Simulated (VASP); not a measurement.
**Run report: Si, geometry relaxation (part 1 of 2)**

The run: geometry relaxation of Si (2 atoms in the cell). Method and program: Kohn-Sham DFT of a periodic cell, PBE, VASP PAW PBE potentials, recommended, no spin polarisation (VASP 6.6.1).

The structure derives from an entry of the Crystallography Open Database.

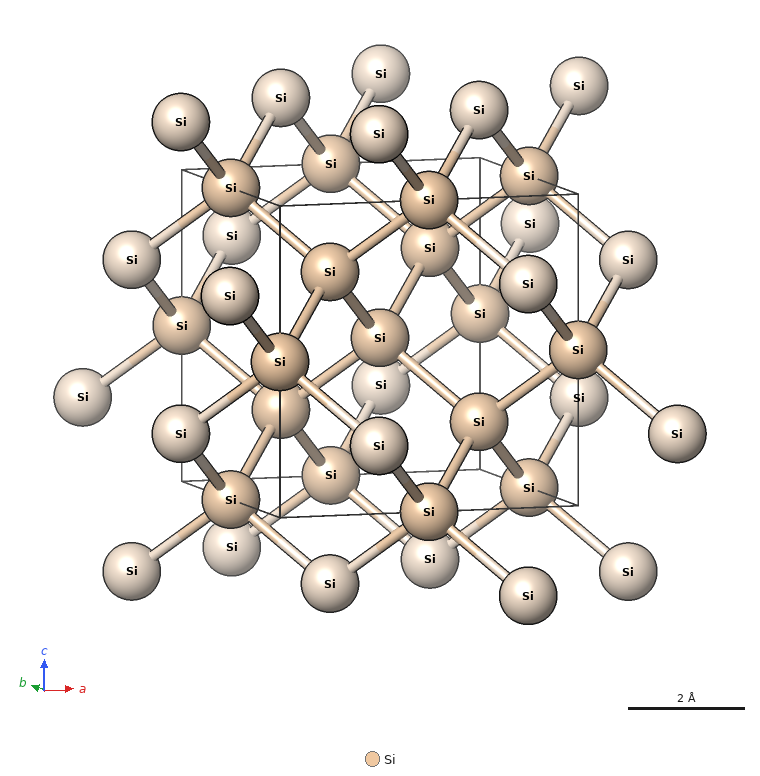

Figure 1. The input geometry (ball-and-stick view of the cell 4 times as large as that of the calculation, set on its symmetry axes, seen slightly off an axis; neighbours outside the cell are drawn fainter). An atom can appear more than once, as a periodic image. Near neighbours in the periodic cell (some may lie outside the picture): Si has 4 Si at 2.35 Å.

INCAR:
```
PREC = Accurate
ENCUT = 520
EDIFF = 1E-7
ISMEAR = 0
SIGMA = 0.02
LREAL = False
LASPH = True
NELM = 80
ALGO = Normal
ISIF = 3
LWAVE = False
LCHARG = False
GGA = PE
IBRION = 2
NSW = 80
EDIFFG = -0.15
```

KPOINTS:
```
Automatic mesh
0
Gamma
  10 10 10
```

POSCAR:
```
Si
1.0
    0.0000000000      2.7135600000      2.7135600000
    2.7135600000      0.0000000000      2.7135600000
    2.7135600000      2.7135600000      0.0000000000
Si
2
Direct
    0.7500000000      0.7500000000      0.7500000000
    0.5000000000      0.5000000000      0.5000000000
```

Launch command:
```bash
cat potpaw_PBE.64/Si/POTCAR > POTCAR
mpirun -np 1 vasp_std > vasp.out
```

OSZICAR:
```
N       E                     dE             d eps       ncg     rms          rms(c)
DAV:   1     0.904283831353E+01    0.90428E+01   -0.34229E+03   752   0.807E+02
DAV:   2    -0.107741559650E+02   -0.19817E+02   -0.19343E+02  1184   0.853E+01
DAV:   3    -0.110232164910E+02   -0.24906E+00   -0.24906E+00   960   0.125E+01
DAV:   4    -0.110245026704E+02   -0.12862E-02   -0.12862E-02  1272   0.960E-01
DAV:   5    -0.110245031426E+02   -0.47218E-06   -0.47218E-06   960   0.181E-02    0.489E+00
DAV:   6    -0.108989216026E+02    0.12558E+00   -0.83376E-02   920   0.151E+00    0.300E+00
DAV:   7    -0.108418467300E+02    0.57075E-01   -0.15708E-01   952   0.221E+00    0.192E-01
DAV:   8    -0.108429124099E+02   -0.10657E-02   -0.40207E-03   864   0.481E-01    0.741E-02
DAV:   9    -0.108431052001E+02   -0.19279E-03   -0.18961E-04  1088   0.109E-01    0.569E-02
DAV:  10    -0.108431307142E+02   -0.25514E-04   -0.30065E-05   896   0.413E-02    0.912E-03
DAV:  11    -0.108431304317E+02    0.28244E-06   -0.57678E-07  1200   0.534E-03    0.227E-03
DAV:  12    -0.108431307240E+02   -0.29225E-06   -0.53963E-07   896   0.592E-03    0.101E-03
DAV:  13    -0.108431307421E+02   -0.18149E-07   -0.16571E-09   624   0.377E-04
   1 F= -.10843131E+02 E0= -.10843131E+02  d E =-.108431E+02
       N       E                     dE             d eps       ncg     rms          rms(c)
DAV:   1    -0.108545401339E+02   -0.11409E-01   -0.31385E-01   888   0.318E+00    0.525E-01
DAV:   2    -0.108492361622E+02    0.53040E-02   -0.45399E-03   992   0.471E-01    0.323E-01
DAV:   3    -0.108464434293E+02    0.27927E-02   -0.58301E-03   848   0.388E-01    0.104E-01
DAV:   4    -0.108464447807E+02   -0.13513E-05   -0.59624E-05  1024   0.699E-02    0.908E-02
DAV:   5    -0.108464329051E+02    0.11876E-04   -0.15341E-05   904   0.287E-02    0.185E-02
DAV:   6    -0.108464332306E+02   -0.32543E-06   -0.17947E-07  1096   0.385E-03    0.909E-03
DAV:   7    -0.108464334723E+02   -0.24176E-06   -0.23262E-07   880   0.394E-03    0.420E-03
DAV:   8    -0.108464334618E+02    0.10496E-07   -0.69462E-09   520   0.539E-04
   2 F= -.10846433E+02 E0= -.10846433E+02  d E =-.330272E-02
       N       E                     dE             d eps       ncg     rms          rms(c)
DAV:   1    -0.108504446217E+02   -0.40111E-02   -0.52648E-02   888   0.131E+00    0.216E-01
DAV:   2    -0.108495705255E+02    0.87410E-03   -0.74856E-04   984   0.191E-01    0.131E-01
DAV:   3    -0.108491218580E+02    0.44867E-03   -0.96255E-04   872   0.158E-01    0.439E-02
DAV:   4    -0.108491231349E+02   -0.12769E-05   -0.97458E-06  1024   0.284E-02    0.391E-02
DAV:   5    -0.108491258515E+02   -0.27167E-05   -0.25109E-06   904   0.118E-02    0.913E-03
DAV:   6    -0.108491257365E+02    0.11497E-06   -0.27635E-08   752   0.159E-03    0.443E-03
DAV:   7    -0.108491257663E+02   -0.29723E-07   -0.38399E-08   504   0.166E-03
   3 F= -.10849126E+02 E0= -.10849126E+02  d E =-.599502E-02
```

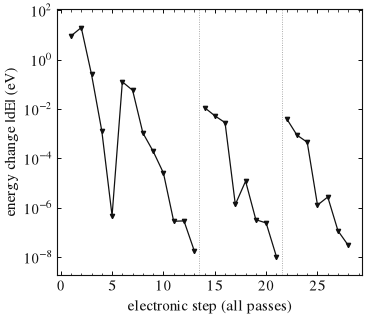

Figure 2. Convergence of the self-consistent field: energy change |dE| against the electronic step. Each stretch between dotted lines is the SCF of one geometry step of a relaxation. The 3 ionic steps take 7 to 13 electronic steps each. The density is held fixed in the first few steps, and dE rises again when its update begins.

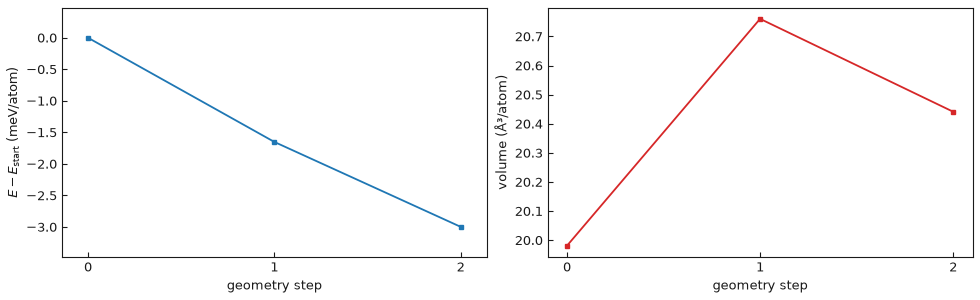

Figure 3. Progress of the relaxation, step by step (steps are counted from 0).

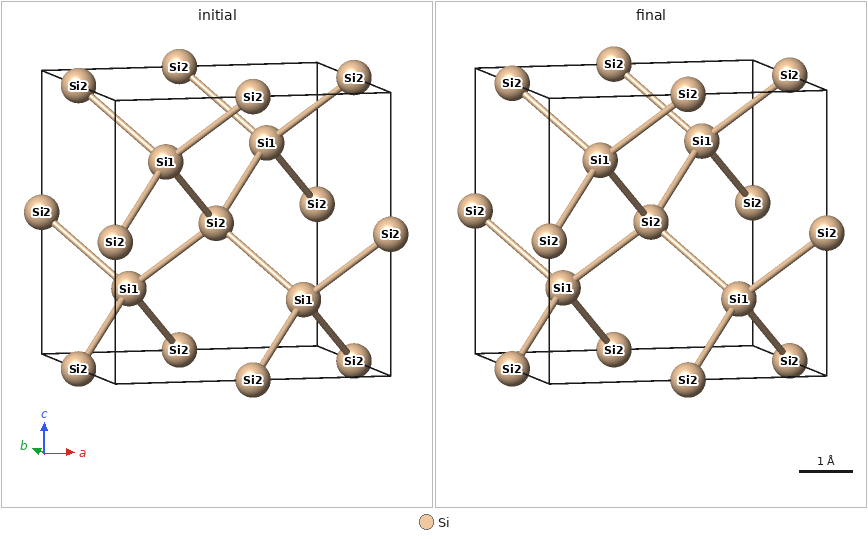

Figure 4. Before (left) and after (right) the relaxation, at one scale (ball-and-stick view of the cell 4 times as large as that of the calculation, set on its symmetry axes, seen slightly off an axis). No atom moves by more than 0.005 Å relative to the cell. The volume changes by +2.3 %, with a = b = c 5.427 → 5.468 Å (+0.8 %). Among the contacts that change: Si1–Si2 2.350 → 2.368 Å. The space group stays Fd-3m (No. 227). After 2 geometry steps the energy has fallen by 3.0 meV per atom. All forces vanish by symmetry, so only the cell relaxes. (Atoms are counted from 1 in the order of the input.)

Parts of OUTCAR:
```
PREC = Accurate
   ENCUT = 520
   EDIFF = 1E-7
   ISMEAR = 0
   LREAL = False
   LASPH = True
   NELM = 80
   ISIF = 3
   GGA = PE
   IBRION = 2
   NSW = 80
   EDIFFG = -0.15

 ion  position               nearest neighbor table
   1  0.750  0.750  0.750-   2 2.35   2 2.35   2 2.35   2 2.35
   2  0.500  0.500  0.500-   1 2.35   1 2.35   1 2.35   1 2.35

  LATTYP: Found a face centered cubic cell.
 ALAT       =     5.4271200000

  Lattice vectors:

 A1 = (   0.0000000000,   2.7135600000,   2.7135600000)
 A2 = (   2.7135600000,   0.0000000000,   2.7135600000)
 A3 = (   2.7135600000,   2.7135600000,   0.0000000000)

Analysis of symmetry for initial positions (statically):
=====================================================================
 Subroutine PRICEL returns:
 Original cell was already a primitive cell.

 Routine SETGRP: Setting up the symmetry group for a
 face centered cubic supercell.

 Subroutine GETGRP returns: Found 48 space group operations
 (whereof 24 operations were pure point group operations)
 out of a pool of 48 trial point group operations.

The static configuration has the point symmetry T_d .
 The point group associated with its full space group is O_h .

Analysis of symmetry for dynamics (positions and initial velocities):
=====================================================================
 Subroutine PRICEL returns:
 Original cell was already a primitive cell.

 Routine SETGRP: Setting up the symmetry group for a
 face centered cubic supercell.

 Subroutine GETGRP returns: Found 48 space group operations
 (whereof 24 operations were pure point group operations)
 out of a pool of 48 trial point group operations.

The dynamic configuration has the point symmetry T_d .
 The point group associated with its full space group is O_h .

 Subroutine INISYM returns: Found 48 space group operations
 (whereof 24 operations are pure point group operations),
 and found     1 'primitive' translations

----------------------------------------------------------------------------------------

                                     Primitive cell

  volume of cell :      39.9621

  direct lattice vectors                    reciprocal lattice vectors
     0.000000000  2.713560000  2.713560000    -0.184259792  0.184259792  0.184259792
     2.713560000  0.000000000  2.713560000     0.184259792 -0.184259792  0.184259792
     2.713560000  2.713560000  0.000000000     0.184259792  0.184259792 -0.184259792

  length of vectors
     3.837553354  3.837553354  3.837553354     0.319147321  0.319147321  0.319147321

  position of ions in fractional coordinates (direct lattice)
     0.750000000  0.750000000  0.750000000
     0.500000000  0.500000000  0.500000000

  ion indices of the primitive-cell ions
   primitive index   ion index
                 1           1
                 2           2

----------------------------------------------------------------------------------------

 KPOINTS: Automatic mesh

Automatic generation of k-mesh.
 Grid dimensions read from file:
 generate k-points for:   10   10   10

 Generating k-lattice:

  Cartesian coordinates                     Fractional coordinates (reciprocal lattice)
    -0.018425979  0.018425979  0.018425979     0.100000000  0.000000000  0.000000000
     0.018425979 -0.018425979  0.018425979     0.000000000  0.100000000  0.000000000
     0.018425979  0.018425979 -0.018425979     0.000000000  0.000000000  0.100000000

  Length of vectors
     0.031914732  0.031914732  0.031914732

  Shift w.r.t. Gamma in fractional coordinates (k-lattice)
     0.000000000  0.000000000  0.000000000

 Subroutine IBZKPT returns following result:
 ===========================================

 Found     47 irreducible k-points:

 Following reciprocal coordinates:
            Coordinates               Weight
  0.000000  0.000000  0.000000      1.000000
  0.100000  0.000000  0.000000      8.000000
  0.200000  0.000000  0.000000      8.000000
  0.300000  0.000000  0.000000      8.000000
  0.400000  0.000000  0.000000      8.000000
  0.500000  0.000000  0.000000      4.000000
  0.100000  0.100000  0.000000      6.000000
  0.200000  0.100000  0.000000     24.000000
  0.300000  0.100000  0.000000     24.000000
  0.400000  0.100000  0.000000     24.000000
  0.500000  0.100000  0.000000     24.000000
 -0.400000  0.100000  0.000000     24.000000
 -0.300000  0.100000  0.000000     24.000000
 -0.200000  0.100000  0.000000     24.000000
 -0.100000  0.100000  0.000000     12.000000
  0.200000  0.200000  0.000000      6.000000
  0.300000  0.200000  0.000000     24.000000
  0.400000  0.200000  0.000000     24.000000
  0.500000  0.200000  0.000000     24.000000
 -0.400000  0.200000  0.000000     24.000000
 -0.300000  0.200000  0.000000     24.000000
 -0.200000  0.200000  0.000000     12.000000
  0.300000  0.300000  0.000000      6.000000
  0.400000  0.300000  0.000000     24.000000
 [... further k-points ...]
```

Time and hardware: the PBE cell relaxation behind this (2 atoms in its input) took 38 s on one MPI rank of AMD EPYC 7R13 (Zen 3). The host was shared, so the time is rough.
